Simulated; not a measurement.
# Strain and the band edges of HfO2

Aim: how do the band edges of HfO2 move and split under small strains? The cell was relaxed beforehand at this level; its volume lies 0.9 % over that of the starting entry.

Main program and level: unnamed code; DFT PBEsol, scalar-relativistic, plane waves, PAW; PAW set soft_1.

## 1. Set-up

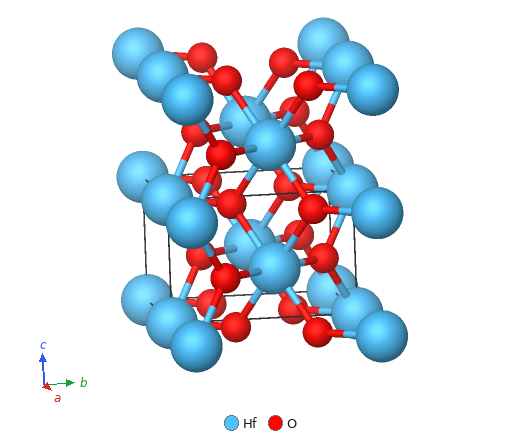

The starting structure, seen slightly off an axis (hafnium blue, oxygen red). 2×1×2 cells are drawn. Some periodic images of atoms are drawn too.

## 2. Tighter thresholds

The runs that follow take small differences, which need a base closer to rest than an ordinary relaxation gives.

The input, input.yaml:

```yaml
crystal:
  lattice:
    - [4.8306546214, 0.0, 0.0]
    - [0.0, 4.8306546214, 0.0]
    - [0.0, 0.0, 3.210206956]
  atoms:
    - { symbol: Hf, position: [0.0, 0.0, 0.0] }
    - { symbol: Hf, position: [0.5, 0.5, 0.5] }
    - { symbol: O, position: [0.1949803111, 0.8050196889, 0.5] }
    - { symbol: O, position: [0.3050196889, 0.3050196889, 0.0] }
    - { symbol: O, position: [0.6949803111, 0.6949803111, 0.0] }
    - { symbol: O, position: [0.8050196889, 0.1949803111, 0.5] }
kpoints:
  mp_grid: { grid: [4, 4, 6] }
hamiltonian:
  xc: pbesol
  pseudopotentials: { kind: paw, paw: { folder: soft_1 }, xc_functional: pbe }
scf:
  occupations: { method: fixed }
output:
  forces: true
  stress: true
  eigenvalues: true
basis:
  ecutwfc: 600.0
relax:
  adjacent_minimum: "off"
  f_tol: 0.001
  max_steps: 60
  cell: { stress_tol: 0.01 }
```

Run with:

```bash
$ dft run input.yaml --threads 4 --pin off --max-ram 16384MiB --backend cpu --events-out ev --progress --plain --runs-dir out
```

Numbers of over 12 decimals in the logs are rounded to 6 here.

The log of the run:

```text
Engine: dft, aarch64-unknown-linux-gnu
Pseudopotentials: kind: paw
Pseudopotential: Hf, paw, valence charge 26, recommended cutoff 420 eV (normal), soft_1/Hf.paw
Pseudopotential: O, paw, valence charge 6, recommended cutoff 420 eV (normal), soft_1/O.paw
Functional definition: PBEsol
  exchange = pbesol_x
  correlation = pbesol_c
Crystal: 6 atoms, lattice volume = 74.911 Å³
[...]
cell:  # Å, volume = 74.9158 Å³
    - [4.830900, 0, 0.0]
    - [0, 4.830900, 0.0]
    - [0.0, 0.0, 3.210091]
  atoms:
    - { symbol: Hf, position: [0, 0, 0.0] }
    - { symbol: Hf, position: [0.5, 0.5, 0.5] }
    - { symbol: O, position: [0.194964, 0.805036, 0.5] }
    - { symbol: O, position: [0.305036, 0.305036, 0.0] }
    - { symbol: O, position: [0.694964, 0.694964, 0.0] }
    - { symbol: O, position: [0.805036, 0.194964, 0.5] }
[key lines of the parts left out:]
SCF converged after 6 iterations
Free energy (F): -33451.804264 eV
Fermi energy:    11.296964 eV
P = ⅓ Tr σ = 0.0015 GPa (0.015 kbar)
```

Wall time 14 s (4 threads of Arm Neoverse N1, shared host); peak memory 0.51 GiB.

Little changed from the start: no atom moved by 0.005 Å and no cell edge by 0.1 %.

A gap read on the k-mesh alone can miss the band edges.

This step gave:

| Property | Result |
| --- | --- |
| free energy | -33451.8043 eV |
| pressure | 0.001457 GPa |
| energy per atom | -5575.3007 eV |
| volume per atom | 12.49 Å³/atom |
| VBM k | 0, 0, 0 |
| CBM k | 0, 0, 0 |
| gap on the ground-state mesh | 3.894 eV |
| direct gap on the ground-state mesh | 3.894 eV |

## 3. Curvature at the band edges

Central differences along 13 directions give the curvature at each extremum. Two step lengths are used, which the caption names.

The input, input.yaml:

```yaml
crystal:
  lattice:
    - [4.8309001334, 0.0, 0.0]
    - [0.0, 4.8309001334, 0.0]
    - [0.0, 0.0, 3.2100914206]
  atoms:
    - { symbol: Hf, position: [0.0, 0.0, 0.0] }
    - { symbol: Hf, position: [0.5, 0.5, 0.5] }
    - { symbol: O, position: [0.194963545, 0.805036455, 0.5] }
    - { symbol: O, position: [0.305036455, 0.305036455, 0.0] }
    - { symbol: O, position: [0.694963545, 0.694963545, 0.0] }
    - { symbol: O, position: [0.805036455, 0.194963545, 0.5] }
kpoints:
  mp_grid: { grid: [4, 4, 6] }
hamiltonian:
  xc: pbesol
  pseudopotentials: { kind: paw, paw: { folder: soft_1 }, xc_functional: pbe }
scf:
  occupations: { method: gaussian, width: 0.01 }
  n_extra_bands: 12
output:
  eigenvalues: true
  eigenstates:
    kpoints:
      - [0.0, 0.0, 0.0]
      - [0.006150893, 0.0, 0.0]
      - [0.0, 0.006150893, 0.0]
      - [0.0, 0.0, 0.004087215]
      - [0.004349338, 0.004349338, 0.0]
      - [0.004349338, -0.004349338, 0.0]
      - [0.004349338, 0.0, 0.002890098]
      - [0.004349338, 0.0, -0.002890098]
      [... 257 more points cut here ...]
basis:
  ecutwfc: 600.0
checkpoint:
  read: start.run
  write: ck
  compress: false
  write_wavefunctions: false
  write_every: 100000
```

The log of the run:

```text
Warning: checkpoint.read: basis.xc_grid differs: saved 2, current 1 (points along each axis for each point of the dense box; where the key is left out runs that use forces, runs that use the stress, dielectric runs by a finite field, finite-displacement phonons, runs of phonons.displacement_patterns under a GGA or a meta-GGA, phonons by method: dfpt, dielectric runs by the response, runs on support functions, runs on [...]
[...]
--- Band table (eV; the first three rows and the last of 24) ---
  k-point 0: bands = [... 34 lower, 10.6567, 10.9030, 10.9030, 11.2970, 15.1906, 15.3712, 16.4915, 16.8546, ... 8 higher]
  k-point 1: bands = [... 34 lower, 9.7788, 10.5615, 10.5615, 11.1067, 15.7205, 16.1518, 16.3086, 16.7989, ... 8 higher]
  k-point 2: bands = [... 34 lower, 9.7381, 10.2293, 10.2293, 10.3858, 16.2681, 16.5929, 17.0729, 17.0729, ... 8 higher]
  k-point 23: bands = [... 34 lower, 10.2279, 10.2279, 10.8282, 10.8282, 16.3839, 16.3839, 17.0975, 17.0975, ... 8 higher]
[key lines of the parts left out:]
SCF converged after 2 iterations
Free energy (F): -33451.804285 eV
Fermi energy:    13.243763 eV
```

Elapsed: 27 s, on 4 threads; peak memory 0.96 GiB.

Numbers from this step:

```yaml
gap: 3.894 eV
least_direct_gap_at_the_extrema: 3.894 eV
```

Principal masses from central differences at 0.008 and 0.03 1/Å; none where several bands meet, where no mass tensor could be fitted or where the gap at the point is too small for a parabola. Band extrema:

```tsv
band	point	k1	k2	k3	valleys in the zone	degeneracy	E - E_VBM (eV)	direct gap there (eV)	m1 (m_e)	m2 (m_e)	m3 (m_e)	DOS mass of one valley (m_e)	conductivity mass (m_e)	non-parabolicity (1/eV)
conduction	Γ	0	0	0	1	1	3.894	3.894	0.602	0.794	0.794	0.724	0.718	-
conduction	R	0	-0.5	-0.5	2	2	4.125	4.991	-	-	-	-	-	-
conduction	M	-0.5	-0.5	0	1	2	4.159	4.898	-	-	-	-	-	-
valence	Γ	0	0	0	1	1	0	3.894	1.98	1.98	2.4	2.11	2.1	-
valence	A	-0.5	-0.5	-0.5	1	2	-0.4688	5.556	-	-	-	-	-	-
```

The refined gap is 3.894 eV, within a few meV of the value on the ground-state mesh. Spin–orbit coupling is left out, and with these heavy atoms it can move the edges and change the masses.

## 4. Strained cell: uniform, +0.5 %

Uniform scaling of the cell gives the volume potentials and the stiffness against it.

The cell differs from the one that the last finished run ended in (a 4.831 → 4.855 Å, b 4.831 → 4.855 Å, c 3.210 → 3.226 Å).

The input, input.yaml:

```yaml
crystal:
  lattice:
    - [4.8550546341, 0.0, 0.0]
    - [0.0, 4.8550546341, 0.0]
    - [0.0, 0.0, 3.2261418777]
  atoms:
    - { symbol: Hf, position: [0.0, 0.0, 0.0] }
    - { symbol: Hf, position: [0.5, 0.5, 0.5] }
    - { symbol: O, position: [0.194963545, 0.805036455, 0.5] }
    - { symbol: O, position: [0.305036455, 0.305036455, 0.0] }
    - { symbol: O, position: [0.694963545, 0.694963545, 0.0] }
    - { symbol: O, position: [0.805036455, 0.194963545, 0.5] }
kpoints:
  mp_grid: { grid: [4, 4, 6] }
hamiltonian:
  xc: pbesol
  pseudopotentials: { kind: paw, paw: { folder: soft_1 }, xc_functional: pbe }
scf:
  occupations: { method: gaussian, width: 0.01 }
  n_extra_bands: 9
output:
  forces: true
  stress: true
  eigenvalues: true
  eigenstates:
    kpoints:
      - [0.0, 0.0, 0.0]
      - [0.0, 0.5, 0.5]
      - [0.5, 0.0, 0.5]
      - [0.5, 0.5, 0.0]
      - [0.0, 0.0, 0.0]
  write_potential: true
  volumetric_format: npy
basis:
  ecutwfc: 600.0
relax:
  adjacent_minimum: "off"
  f_tol: 0.002
  max_steps: 30
```

The log of the run:

```text
[...]
--- Relaxed structure (3 steps of the walk, 3 accepted, 0 SCFs on fresh bases) ---
  F+E_penalty+E_count = -33451.79264073 eV   max|allowed force component| = 2.813e-5 eV/Å
  atoms:
    - { symbol: Hf, position: [0, 0, 0] }
    - { symbol: Hf, position: [0.500000, 0.500000, 0.5] }
    - { symbol: O, position: [0.194632, 0.805368, 0.5] }
    - { symbol: O, position: [0.305368, 0.305368, 0] }
    - { symbol: O, position: [0.694632, 0.694632, 0] }
    - { symbol: O, position: [0.805368, 0.194632, 0.5] }
[key lines of the parts left out:]
SCF converged after 5 iterations
Free energy (F): -33451.792641 eV
Fermi energy:    12.990454 eV
P = ⅓ Tr σ = -3.2537 GPa (-32.537 kbar)
```

It took 13 s on 4 threads; peak memory 0.52 GiB; 50 s of CPU time.

Hardly anything moved in the relaxation; the energy changed by under 0.2 meV an atom.

From the run's Fermi level; bands 1 to 38 are filled. Levels at the listed points:

```tsv
k1	k2	k3	band 36 (eV)	band 37 (eV)	band 38 (eV)	band 39 (eV)	band 40 (eV)	band 41 (eV)
0	0	0	-2.327	-2.327	-1.928	1.928	2.103	3.2
0	0.5	0.5	-3.648	-2.782	-2.782	2.154	2.154	4.271
0.5	0	0.5	-3.648	-2.782	-2.782	2.154	2.154	4.271
0.5	0.5	0	-2.992	-2.678	-2.678	2.188	2.188	3.611
0	0	0	-2.327	-2.327	-1.928	1.928	2.103	3.2
```

The pressure is -3.25 GPa.

## 5. Strained cell: uniform, -0.5 %

The opposite sign, so that central differences cancel the even orders.

The cell differs from the one that the last finished run ended in (a 4.855 → 4.807 Å, b 4.855 → 4.807 Å, c 3.226 → 3.194 Å).

input.yaml: that of step 4 with these lines changed.

```diff
@@ -2,5 +2,5 @@
   lattice:
-    - [4.8550546341, 0.0, 0.0]
-    - [0.0, 4.8550546341, 0.0]
-    - [0.0, 0.0, 3.2261418777]
+    - [4.8067456327, 0.0, 0.0]
+    - [0.0, 4.8067456327, 0.0]
+    - [0.0, 0.0, 3.1940409635]
   atoms:
```

The log of the run:

```text
[...]
Crystal: 6 atoms, lattice volume = 73.798 Å³
Basis set: ecut = 600 eV, 2473 PW (Γ), exchange–correlation on 80×80×54 points (8 copies of the dense FFT grid, shifted against one another)
Bands: 47, of which v1, the nominal top of the filled ones, is band 38 counted from 1 (37 counted from 0)
Symmetry: 16 space group operations
[...]
--- Relaxed structure (3 steps of the walk, 3 accepted, 0 SCFs on fresh bases) ---
  F+E_penalty+E_count = -33451.79223183 eV   max|allowed force component| = 1.041e-5 eV/Å
  atoms:
    - { symbol: Hf, position: [0, 0, 0.0] }
    - { symbol: Hf, position: [0.5, 0.5, 0.5] }
    - { symbol: O, position: [0.195275, 0.804725, 0.5] }
    - { symbol: O, position: [0.304725, 0.304725, 0.0] }
    - { symbol: O, position: [0.695275, 0.695275, 0.0] }
    - { symbol: O, position: [0.804725, 0.195275, 0.5] }
[key lines of the parts left out:]
SCF converged after 4 iterations
Free energy (F): -33451.792232 eV
Fermi energy:    13.501836 eV
P = ⅓ Tr σ = 3.4921 GPa (34.921 kbar)
```

Elapsed: 13 s, on 4 threads; peak memory 0.51 GiB.

Hardly anything moved in the relaxation; the energy changed by under 0.2 meV an atom.

From the run's Fermi level; bands 1 to 38 are filled. Levels at the listed points:

```tsv
k1	k2	k3	band 36 (eV)	band 37 (eV)	band 38 (eV)	band 39 (eV)	band 40 (eV)	band 41 (eV)
0	0	0	-2.353	-2.353	-1.966	1.966	2.151	3.296
0	0.5	0.5	-3.672	-2.842	-2.842	2.202	2.202	4.438
0.5	0	0.5	-3.672	-2.842	-2.842	2.202	2.202	4.438
0.5	0.5	0	-3.015	-2.693	-2.693	2.235	2.235	3.734
0	0	0	-2.353	-2.353	-1.966	1.966	2.151	3.296
```

The pressure is 3.49 GPa.

## 6. Strained cell: along x, +0.5 %

A stretch along x gives the potentials and stresses for that axis.

The cell differs from the one that the last finished run ended in (a 4.807 → 4.855 Å, b 4.807 → 4.831 Å, c 3.194 → 3.210 Å).

input.yaml: that of step 5 with these lines changed.

```diff
@@ -2,5 +2,5 @@
   lattice:
-    - [4.8067456327, 0.0, 0.0]
-    - [0.0, 4.8067456327, 0.0]
-    - [0.0, 0.0, 3.1940409635]
+    - [4.8550546341, 0.0, 0.0]
+    - [0.0, 4.8309001334, 0.0]
+    - [0.0, 0.0, 3.2100914206]
   atoms:
```

The log of the run:

```text
[...]
Crystal: 6 atoms, lattice volume = 75.290 Å³
Basis set: ecut = 600 eV, 2513 PW (Γ), exchange–correlation on 80×80×54 points (8 copies of the dense FFT grid, shifted against one another)
Bands: 47, of which v1, the nominal top of the filled ones, is band 38 counted from 1 (37 counted from 0)
Symmetry: 8 space group operations
[...]
F+E_penalty+E_count = -33451.80266244 eV   max|allowed force component| = 6.099e-5 eV/Å
  atoms:
    - { symbol: Hf, position: [0, 0, 0.0] }
    - { symbol: Hf, position: [0.500000, 0.500000, 0.500000] }
    - { symbol: O, position: [0.194385, 0.804479, 0.500000] }
    - { symbol: O, position: [0.305615, 0.304479, 0.0] }
    - { symbol: O, position: [0.694385, 0.695521, 0.0] }
    - { symbol: O, position: [0.805615, 0.195521, 0.500000] }
[key lines of the parts left out:]
SCF converged after 5 iterations
Free energy (F): -33451.802662 eV
Fermi energy:    13.152319 eV
P = ⅓ Tr σ = -1.0242 GPa (-10.242 kbar)
```

Run time: 19 s. Hardware: 4 threads; peak memory 0.55 GiB; 73 s of CPU time.

No atom moved by 0.005 Å in the relaxation.

From the run's Fermi level; bands 1 to 38 are filled. Levels at the listed points:

```tsv
k1	k2	k3	band 36 (eV)	band 37 (eV)	band 38 (eV)	band 39 (eV)	band 40 (eV)	band 41 (eV)
0	0	0	-2.345	-2.33	-1.938	1.938	2.13	3.237
0	0.5	0.5	-3.651	-2.786	-2.786	2.187	2.187	4.36
0.5	0	0.5	-3.649	-2.813	-2.813	2.158	2.158	4.348
0.5	0.5	0	-2.99	-2.688	-2.688	2.2	2.2	3.666
0	0	0	-2.345	-2.33	-1.938	1.938	2.13	3.237
```

## 7. Strained cell: along x, -0.5 %

The same strain reversed: the difference of the two runs gives the linear term.

The cell differs from the one that the last finished run ended in (a 4.855 → 4.807 Å).

input.yaml: that of step 6 with these lines changed.

```diff
@@ -2,3 +2,3 @@
   lattice:
-    - [4.8550546341, 0.0, 0.0]
+    - [4.8067456327, 0.0, 0.0]
     - [0.0, 4.8309001334, 0.0]
```

The log of the run:

```text
[...]
Crystal: 6 atoms, lattice volume = 74.541 Å³
Basis set: ecut = 600 eV, 2505 PW (Γ), exchange–correlation on 80×80×54 points (8 copies of the dense FFT grid, shifted against one another)
Bands: 47, of which v1, the nominal top of the filled ones, is band 38 counted from 1 (37 counted from 0)
Symmetry: 8 space group operations
[...]
F+E_penalty+E_count = -33451.80265226 eV   max|allowed force component| = 2.538e-4 eV/Å
  atoms:
    - { symbol: Hf, position: [0, 0.0, 0.0] }
    - { symbol: Hf, position: [0.5, 0.500000, 0.500000] }
    - { symbol: O, position: [0.195587, 0.805648, 0.500000] }
    - { symbol: O, position: [0.304413, 0.305648, 0.0] }
    - { symbol: O, position: [0.695587, 0.694352, 0.0] }
    - { symbol: O, position: [0.804413, 0.194352, 0.500000] }
[key lines of the parts left out:]
SCF converged after 6 iterations
Free energy (F): -33451.802652 eV
Fermi energy:    13.335761 eV
P = ⅓ Tr σ = 1.0515 GPa (10.515 kbar)
```

The job ended after 19 s (4 threads; peak memory 0.55 GiB).

No atom moved by 0.005 Å in the relaxation.

From the run's Fermi level; bands 1 to 38 are filled. Levels at the listed points:

```tsv
k1	k2	k3	band 36 (eV)	band 37 (eV)	band 38 (eV)	band 39 (eV)	band 40 (eV)	band 41 (eV)
0	0	0	-2.35	-2.337	-1.956	1.956	2.124	3.258
0	0.5	0.5	-3.67	-2.838	-2.838	2.17	2.17	4.348
0.5	0	0.5	-3.671	-2.811	-2.811	2.2	2.2	4.361
0.5	0.5	0	-3.018	-2.684	-2.684	2.224	2.224	3.68
0	0	0	-2.35	-2.337	-1.956	1.956	2.124	3.258
```

## 8. Strained cell: along z, +0.5 %

A stretch along z gives the potentials and stresses for that axis.

The cell differs from the one that the last finished run ended in (a 4.807 → 4.831 Å, c 3.210 → 3.226 Å).

input.yaml: that of step 7 with these lines changed.

```diff
@@ -2,5 +2,5 @@
   lattice:
-    - [4.8067456327, 0.0, 0.0]
+    - [4.8309001334, 0.0, 0.0]
     - [0.0, 4.8309001334, 0.0]
-    - [0.0, 0.0, 3.2100914206]
+    - [0.0, 0.0, 3.2261418777]
   atoms:
```

The log of the run:

```text
[...]
Crystal: 6 atoms, lattice volume = 75.290 Å³
Basis set: ecut = 600 eV, 2521 PW (Γ), exchange–correlation on 80×80×54 points (8 copies of the dense FFT grid, shifted against one another)
Bands: 47, of which v1, the nominal top of the filled ones, is band 38 counted from 1 (37 counted from 0)
Symmetry: 16 space group operations
[...]
--- Relaxed structure (3 steps of the walk, 3 accepted, 0 SCFs on fresh bases) ---
  F+E_penalty+E_count = -33451.80153152 eV   max|allowed force component| = 2.285e-5 eV/Å
  atoms:
    - { symbol: Hf, position: [0, 0, 0.0] }
    - { symbol: Hf, position: [0.5, 0.5, 0.5] }
    - { symbol: O, position: [0.194665, 0.805335, 0.5] }
    - { symbol: O, position: [0.305335, 0.305335, 0.0] }
    - { symbol: O, position: [0.694665, 0.694665, 0.0] }
    - { symbol: O, position: [0.805335, 0.194665, 0.5] }
[key lines of the parts left out:]
SCF converged after 4 iterations
Free energy (F): -33451.801532 eV
Fermi energy:    13.171401 eV
P = ⅓ Tr σ = -1.2769 GPa (-12.769 kbar)
```

It took 13 s on 4 threads; peak memory 0.51 GiB.

From the run's Fermi level; bands 1 to 38 are filled. Levels at the listed points:

```tsv
k1	k2	k3	band 36 (eV)	band 37 (eV)	band 38 (eV)	band 39 (eV)	band 40 (eV)	band 41 (eV)
0	0	0	-2.333	-2.333	-1.946	1.946	2.097	3.221
0	0.5	0.5	-3.668	-2.807	-2.807	2.167	2.167	4.271
0.5	0	0.5	-3.668	-2.807	-2.807	2.167	2.167	4.271
0.5	0.5	0	-3.02	-2.675	-2.675	2.212	2.212	3.626
0	0	0	-2.333	-2.333	-1.946	1.946	2.097	3.221
```

[end of part 1 of 2]

[Launcher and loader lines and one remark on files are left out of these logs.]

[Logs are printed without paths, hosts, clocks, repeated set-up lines and the standing remarks that a program may print on its own settings, such as how far it seeks lower states.]

[Hosts, paths, dates, database ids (printed as entryN), source tags and the programs' standing remarks are cut or masked in the printed files.]
